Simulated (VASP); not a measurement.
# InNi₂SbO₆: crystal structure

InNi₂SbO₆, trigonal, space group R3 (No. 146), with a = 5.223 Å and c = 13.946 Å. Cell and atoms were relaxed with PBEsol in VASP.

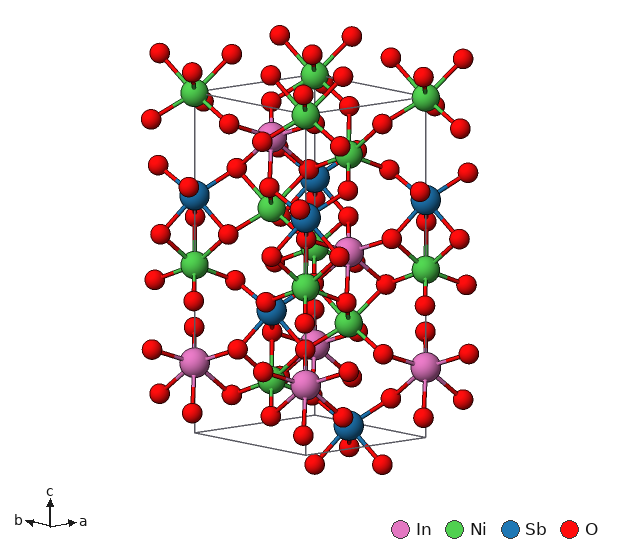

The frame is the conventional cell. Atoms beyond the cell are drawn where they complete the neighbours of those inside.

**How many O atoms surround each In, and how far away?** Six O, three at 2.11 Å and three at 2.25 Å.

**How many O atoms surround each Ni, and how far away?** Six O, 2.00–2.14 Å away.

**How many O atoms surround each Sb, and how far away?** Six O, 2.00–2.04 Å away.

**And seen from O: to which atoms is it bound?** To one In, two Ni and one Sb.

Cost of the run (VASP, cell relaxation, PBEsol, spin-polarised, InNi2SbO6, 10 atoms, k-mesh 6×6×6, cutoff 560 eV): 23 min of wall time on 8 MPI ranks of AMD EPYC 7R32 (Zen 2), shared host.
